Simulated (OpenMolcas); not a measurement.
# Multiconfigurational calculation for Cr³⁺

Cr³⁺, among 8 point charges of −1.28 e at 1.69 Å, cube (Oh), whose field is part of the energies. Computed at this level: state-averaged SS-CASPT2, IPEA shift 0.25, imaginary shift 0.1 hartree, closed shells 3s 3p correlated, active space 3 electrons in the shell 3d, basis ANO-RCC-VDZP, DKH2 scalar Hamiltonian, spin-orbit coupling by RASSI with atomic mean-field integrals (OpenMolcas).

### Input file
```
&GATEWAY
Coord
1

Cr 0.0 0.0 0.0
Basis=ANO-RCC-VDZP
Group=XYZ
NoMove
AngMom=0.0 0.0 0.0
AMFI
XField
4 Angstrom 0
0.975722 0.975722 0.975722 -1.280000
0.975722 0.975722 -0.975722 -1.280000
0.975722 -0.975722 0.975722 -1.280000
0.975722 -0.975722 -0.975722 -1.280000
&SEWARD
&RASSCF
FileOrb=start.orb
Symmetry=1
Spin=4
nActEl=3 0 0
Inactive=3 6
Ras2=5 0
CIRoot=10 10 1
SDav=10
CIMx=300
Iter=120 100
PrWF=0.3
OrbListing=Nothing
MaxOrb=0
>>> COPY $Project.JobIph JOB001
&RASSCF
FileOrb=start.orb
Symmetry=1
Spin=2
nActEl=3 0 0
Inactive=3 6
Ras2=5 0
CIRoot=40 40 1
SDav=40
CIMx=300
Iter=120 100
PrWF=0.3
OrbListing=Nothing
MaxOrb=0
>>> COPY $Project.JobIph JOB002
&RASSI
NrOfJobIphs=2 10 40
1 2 3 4 5 6 7 8 9 10
1 2 3 4 5 6 7 8 9 10 11 12 13 14 15 16 17 18 19 20 21 22 23 24 25 26 27
28 29 30 31 32 33 34 35 36 37 38 39 40
IphNames
JOB001
JOB002
EJob
SpinOrbit
DIPRint=1.0
SOCoupling=1000.0
Subsets=2
Property=9
'ANGMOM' 1 'ANGMOM' 2 'ANGMOM' 3 'MLTPL  1' 1 'MLTPL  1' 2 'MLTPL  1' 3
'AMFI' 1 'AMFI' 2 'AMFI' 3
SOProperty=3
'ANGMOM' 1 'ANGMOM' 2 'ANGMOM' 3
>>> COPY JOB001 $Project.JobIph
&CASPT2
Multistate=10 1 2 3 4 5 6 7 8 9 10
NoMult
Frozen=2 3
IPEA=0.25
Imaginary=0.1
MaxIter=60
WThr=0.0 0.3 0.05
PrWF=0.5
NoMix
>>> COPY JOB002 $Project.JobIph
&CASPT2
Multistate=40 1 2 3 4 5 6 7 8 9 10 11 12 13 14 15 16 17 18 19 20 21 22
23 24 25 26 27 28 29 30 31 32 33 34 35 36 37 38 39 40
NoMult
Frozen=2 3
IPEA=0.25
Imaginary=0.1
MaxIter=60
WThr=0.0 0.3 0.05
PrWF=0.5
NoMix
```

The file start.orb holds starting orbitals from an earlier step. A driver script formed the levels outside the program, from RASSI's spin-orbit matrix and the CASPT2 energies (for multi-state variants, the effective Hamiltonian), averaged over the components of each term or state. The log and the time are those of the CASPT2 step.

Command:
```bash
OMP_NUM_THREADS=1 MOLCAS_MEM=1689 MOLCAS_PROJECT=a pymolcas a.inp > a.log  # once for each step of the input, in one work folder
```

### Output (extracts)
```
--- CASPT2 ---
Orbital specifications:
      -----------------------

      Symmetry species                           1   2
                                                ag  au
      Frozen orbitals                            2   3
      Inactive orbitals                          1   3
      Active orbitals                            5   0
      Secondary orbitals                         7  13
      Deleted orbitals                           0   0
      Number of basis functions                 15  19
Type of calculation                        SS-CASPT2
      Fock operator                              state-specific
      IPEA shift                                 0.25
      Real shift                                 0.00
      Imaginary shift                            0.10
      The input orbitals will be transformed to quasi-canonical
Reference energy:       -1057.4094755794
      E2 (Non-variational):      -0.2611274332
      Shift correction:          -0.0000928022
      E2 (Variational):          -0.2612202354
      Total energy:           -1057.6706958148
      Residual norm:              0.0000002247
      Reference weight:           0.95702
      Contributions to the CASPT2 correlation energy
      Active & Virtual Only:         -0.0181357375
      One Inactive Excited:          -0.1130238254
      Two Inactive Excited:          -0.1299678704
Reference energy:       -1057.4094755794
      E2 (Non-variational):      -0.2597605974
      Shift correction:          -0.0000879906
      E2 (Variational):          -0.2598485880
      Total energy:           -1057.6693241675
      Residual norm:              0.0000009334
      Reference weight:           0.95775
      Contributions to the CASPT2 correlation energy
      Active & Virtual Only:         -0.0176086947
      One Inactive Excited:          -0.1125270655
      Two Inactive Excited:          -0.1296248373
::    CASPT2 Root  1     Total energy:  -1057.67069581
::    CASPT2 Root  2     Total energy:  -1057.66932417
::    CASPT2 Root  3     Total energy:  -1057.66948366
::    CASPT2 Root  4     Total energy:  -1057.64379638
::    CASPT2 Root  5     Total energy:  -1057.64522477
::    CASPT2 Root  6     Total energy:  -1057.64365769
::    CASPT2 Root  7     Total energy:  -1057.60894671
::    CASPT2 Root  8     Total energy:  -1057.58470124
::    CASPT2 Root  9     Total energy:  -1057.58453037
::    CASPT2 Root 10     Total energy:  -1057.58453967
--- CASPT2 ---
Orbital specifications:
      -----------------------

      Symmetry species                           1   2
                                                ag  au
      Frozen orbitals                            2   3
      Inactive orbitals                          1   3
      Active orbitals                            5   0
      Secondary orbitals                         7  13
      Deleted orbitals                           0   0
      Number of basis functions                 15  19
Type of calculation                        SS-CASPT2
      Fock operator                              state-specific
      IPEA shift                                 0.25
      Real shift                                 0.00
      Imaginary shift                            0.10
      The input orbitals will be transformed to quasi-canonical
Reference energy:       -1057.3469041977
      E2 (Non-variational):      -0.2674985185
      Shift correction:          -0.0000979243
      E2 (Variational):          -0.2675964428
      Total energy:           -1057.6145006405
      Residual norm:              0.0000002158
      Reference weight:           0.95617
      Contributions to the CASPT2 correlation energy
      Active & Virtual Only:         -0.0219701526
      One Inactive Excited:          -0.1136147234
      Two Inactive Excited:          -0.1319136425
Reference energy:       -1057.3469041977
      E2 (Non-variational):      -0.2674971741
      Shift correction:          -0.0000968097
      E2 (Variational):          -0.2675939838
      Total energy:           -1057.6144981815
      Residual norm:              0.0000001744
      Reference weight:           0.95618
      Contributions to the CASPT2 correlation energy
      Active & Virtual Only:         -0.0219603648
      One Inactive Excited:          -0.1136239113
      Two Inactive Excited:          -0.1319128980
::    CASPT2 Root  1     Total energy:  -1057.61450064
::    CASPT2 Root  2     Total energy:  -1057.61449818
::    CASPT2 Root  3     Total energy:  -1057.59676565
::    CASPT2 Root  4     Total energy:  -1057.59810901
::    CASPT2 Root  5     Total energy:  -1057.59807305
::    CASPT2 Root  6     Total energy:  -1057.59291741
::    CASPT2 Root  7     Total energy:  -1057.59329123
::    CASPT2 Root  8     Total energy:  -1057.59330202
::    CASPT2 Root  9     Total energy:  -1057.57525022
::    CASPT2 Root 10     Total energy:  -1057.57726206
::    CASPT2 Root 11     Total energy:  -1057.57797920
::    CASPT2 Root 12     Total energy:  -1057.57797180
::    CASPT2 Root 13     Total energy:  -1057.56263009
::    CASPT2 Root 14     Total energy:  -1057.56266679
::    CASPT2 Root 15     Total energy:  -1057.56248523
::    CASPT2 Root 16     Total energy:  -1057.55205044
::    CASPT2 Root 17     Total energy:  -1057.55219118
::    CASPT2 Root 18     Total energy:  -1057.55073797
::    CASPT2 Root 19     Total energy:  -1057.54556863
::    CASPT2 Root 20     Total energy:  -1057.54539312
::    CASPT2 Root 21     Total energy:  -1057.53811997
::    CASPT2 Root 22     Total energy:  -1057.53838014
::    CASPT2 Root 23     Total energy:  -1057.53836819
::    CASPT2 Root 24     Total energy:  -1057.52779983
::    CASPT2 Root 25     Total energy:  -1057.52734106
::    CASPT2 Root 26     Total energy:  -1057.52740661
::    CASPT2 Root 27     Total energy:  -1057.53169975
::    CASPT2 Root 28     Total energy:  -1057.53148915
::    CASPT2 Root 29     Total energy:  -1057.49651948
::    CASPT2 Root 30     Total energy:  -1057.49641900
```

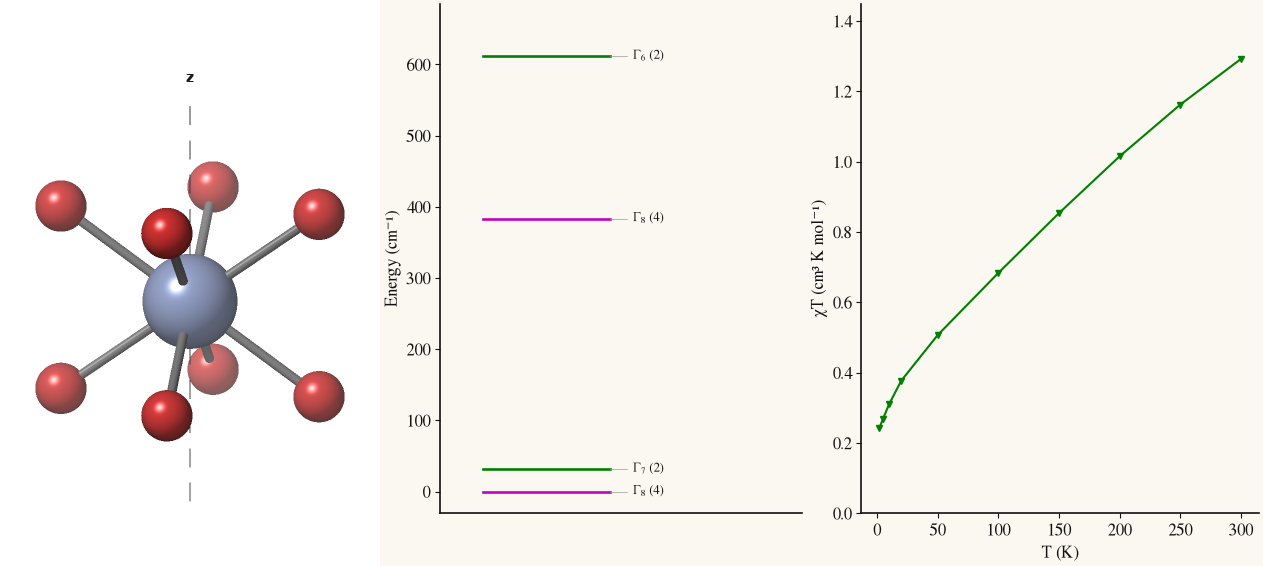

Figure 1. Cr³⁺ (3d³) among 8 point charges of −1.28 e at 1.69 Å, arranged as: cube (Oh), with its levels and susceptibility. Labels give the representation in O, Td, D4 or D3 as the site allows (double group for half-integer spin) where it could be assigned and, in brackets, the degeneracy; spin-free states, where drawn, share the zero of the spin-orbit levels. Powder susceptibility by Van Vleck's formula. The ground level is Γ₈, 4-fold degenerate, 100 % from states of spin multiplicity 4. The next level lies at 31 cm⁻¹ (Γ₇). χT is 0.243 cm³ K mol⁻¹ at 2 K and 1.29 at 300 K, an effective moment of 3.22 μB.

### Key numbers

- outcome: converged; degenerate states are split by up to 344 cm⁻¹
- energy of the lowest spin-free term: −1057.66983 hartree
- energy of the lowest spin-orbit level: −1057.67102 hartree
- CASPT2 correlation energy: −0.2604 hartree
- largest spread among components of a term: 343.9 cm⁻¹
- lowest reference weight: 0.946
- hardware: 1 thread of Arm Neoverse V1, 24 GiB of memory available, shared host
- wall time: 3.6 s

### Remarks

The components of ⁴T2, which symmetry makes degenerate, are split by 344 cm⁻¹ in CASPT2, and those of 9 more by over 50 cm⁻¹. This is an artefact; the levels of such states rest on averages and are uncertain by about as much. To bear in mind: point charges lack covalency, field too small at true ligand charges.
